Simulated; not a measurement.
# Bands of HfS₂ along high-symmetry lines

HfS₂, trigonal, space group P3̄m1 (No. 164), a = 3.635 Å and c = 5.850 Å. These bands were calculated with the PBE functional (a plane-wave cutoff of 420 eV and 12 × 12 × 4 k-points). Dots are the computed points. Zero is the top of the valence band.

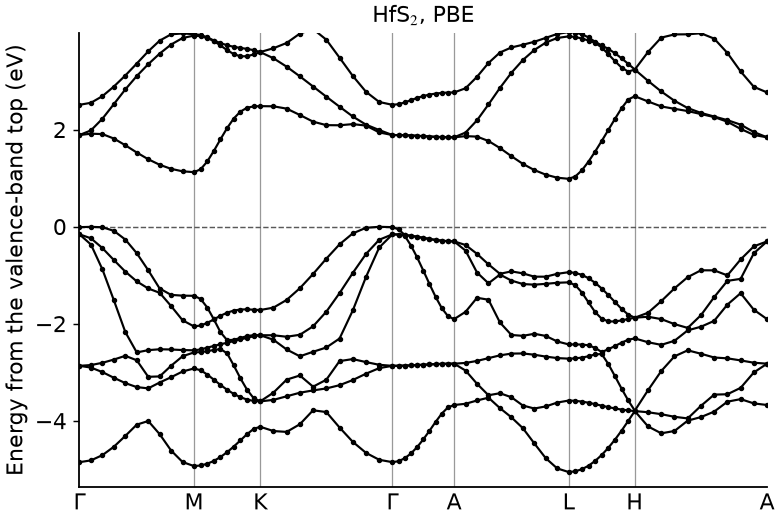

On the lines shown, the highest filled state is between Γ and K (about 10 % of the way from Γ), the lowest empty one at L. That makes an indirect gap of 0.99 eV. Vertical transitions start at 1.90 eV, at Γ. Another maximum, between Γ and M (about 10 % of the way from Γ), lies only 1 meV lower. The top valence bands (6 of them) reach down to −5.1 eV. PBE as a rule gives too small a gap, so the measured one is probably larger. Spin–orbit coupling is left out; with Hf in the crystal it would split and shift some of these bands, gaps included.

The run (SCF and bands, PBE, HfS2, 3 atoms, k-mesh 12×12×4, cutoff 420 eV) took 6.4 s on 1 × NVIDIA H100 80GB HBM3 (shared by up to 6 runs) with 3 threads of AMD EPYC 7R13 (Zen 3), shared host.
